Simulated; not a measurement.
PbAu3. A set of calculations on one system.

Space group Fm-3m; the calculation finds a residual pressure of about −7 GPa at this fixed cell. The cell comes from a database of computed structures, not from a measurement.

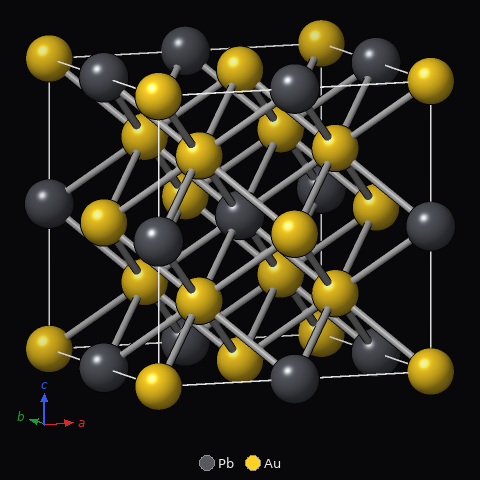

The conventional cell.

```
CELL_PARAMETERS angstrom
6.96399 0.00000 0.00000
0.00000 6.96399 0.00000
0.00000 0.00000 6.96399
ATOMIC_POSITIONS crystal
Pb 0.50000 0.00000 0.00000
Pb 0.00000 0.50000 0.00000
Pb 0.00000 0.00000 0.50000
Pb 0.50000 0.50000 0.50000
Au 0.75000 0.25000 0.25000
Au 0.25000 0.75000 0.25000
Au 0.25000 0.25000 0.75000
Au 0.75000 0.75000 0.75000
Au 0.25000 0.25000 0.25000
Au 0.75000 0.75000 0.25000
Au 0.75000 0.25000 0.75000
Au 0.25000 0.75000 0.75000
Au 0.00000 0.00000 0.00000
Au 0.50000 0.50000 0.00000
Au 0.50000 0.00000 0.50000
Au 0.00000 0.50000 0.50000
```

These are results of an electronic-structure code, DFT PBEsol, scalar-relativistic, plane waves, PAW, not measurements.

Core electrons are frozen (PAW), so the maps are meaningful between the atoms, not at the nuclei.

### 1. Bonding charge

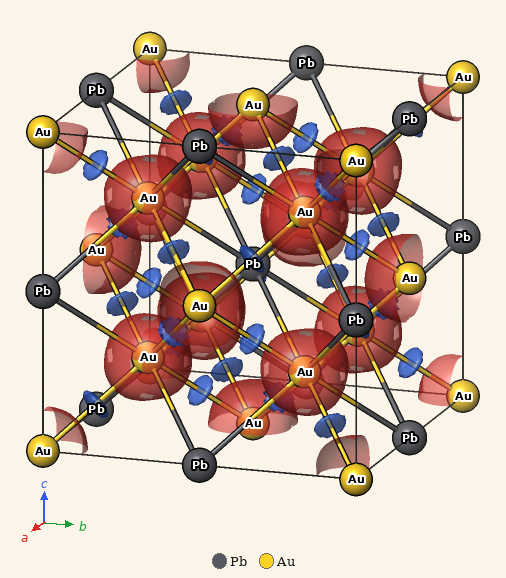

Bonding charge density, ρ(crystal) − Σ ρ(neutral atoms): blue surfaces at +0.03 and red ones at −0.03 e/Å³, in the conventional cell seen slightly off an axis (the regions close to the nuclei are left out). Cores are masked to 0.9 Å (Pb) and 0.9 Å (Au).

Q: Where does charge go when the atoms form this crystal?

A: Au–Pb (3.02 Å): Δρ is +0.02 e/Å³ at the midpoint.
Au–Au (3.02 Å): Δρ is +0.03 e/Å³ at the midpoint.
Over the whole cell, outside the masked cores, the largest gain, 0.03 e/Å³, lies 1.5 Å from a gold nucleus, and the largest loss lies at the edge of the masked core of Au.
In all about 0.21 e an atom is rearranged against the free atoms.
Bader charges: Pb +0.72 and Au −0.28 to −0.16 e. Among metals such charges hang on how the charge between the atoms is shared out.

### 2. States by energy

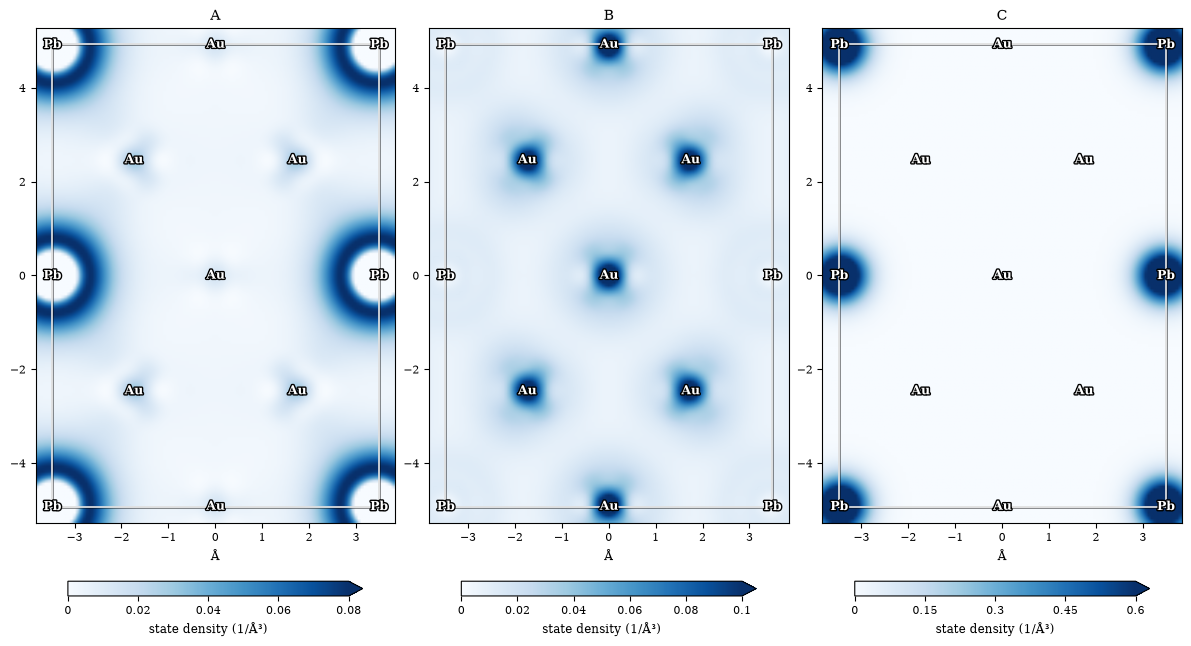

PbAu3: densities of the states in three energy windows, on the (101) plane of the conventional cell.

Q: The windows, about the Fermi level, are −16.85 to −16.72 eV, −10.8 to −9.1 eV and 0.0 to +1.2 eV. Which panel shows which?

A: Panel A: −10.8 to −9.1 eV, a separate group of bands, mainly Pb 6s (65 %), Au 6s (20 %) and Au 5d (10 %).
Panel B: 0.0 to +1.2 eV, the empty states just over the Fermi level, mainly Au 6s (50 %), Pb 6p (25 %) and Au 5d (20 %).
Panel C: −16.85 to −16.72 eV, a separate group of bands (semicore or deep states), mainly Pb 5d (over 95 %).
The characters are Löwdin shares on a minimal set of atomic orbitals.

### 3. Change of volume

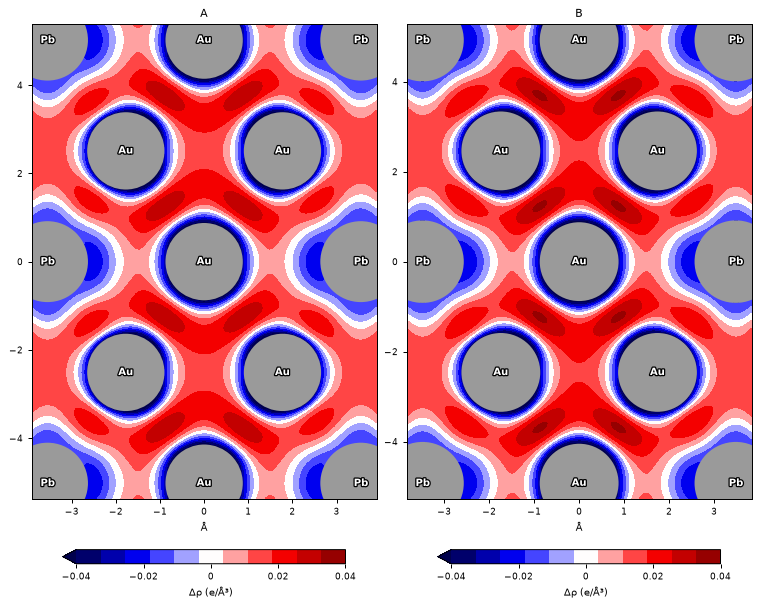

PbAu3: deformation density on the (110) plane of the conventional cell at two volumes, with the same fractional coordinates and one colour scale. Grey discs cover the cores. Panel A has 106 % of the volume of panel B.

Q: What changes between the database cell and the scaled one?

A: From B to A, Au–Pb goes from 3.02 to 3.07 Å, and Δρ at its midpoint from +0.023 to +0.020 e/Å³. From B to A, Au–Au goes from 3.02 to 3.07 Å, and Δρ at its midpoint from +0.034 to +0.031 e/Å³. The pressure is −7 GPa in B and −10 GPa in A. The rearranged charge is 0.21 e an atom in B and 0.20 e in A.

### 4. Moving an atom

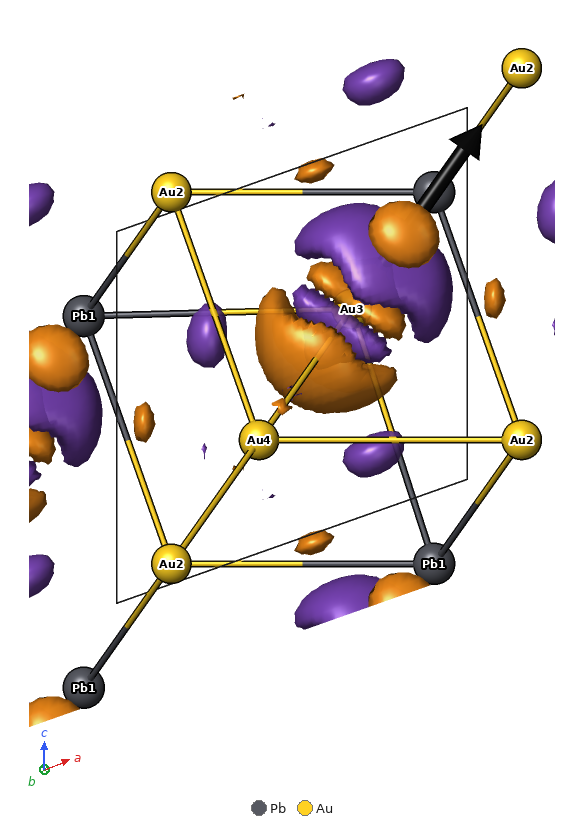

Au3 was moved by 0.10 Å along [1 −1 1] in the axes of the cell drawn (arrow, not to scale). Change of the density less the rigid motion of the neutral atom's own density: orange surfaces at +0.004 and purple ones at −0.004 e/Å³, in the cell of the calculation (origin moved) seen along the b axis.

Q: Describe the electronic response.

A: About 0.06 e is rearranged in the cell. Outside the cores the largest gain lies at the edge of the masked core of Au, and the largest loss lies there too, on other sides.

Q: What restoring force does the calculation give for this move?

A: The force on it changes by 0.21 eV/Å along the move, against it: a stiffness of about 2.1 eV/Å² for this sublattice shift.

### 5. Putting it together

The two pressures give a mean stiffness −ΔP/Δln V of about 56 GPa over this range, with the atoms held at their fractional positions.

Run times: 40 s (base cell), 10 s (state densities), 40 s (scaled cell) and 80 s (moved atom), on 1 thread of Arm Neoverse N1, with other jobs on the host.
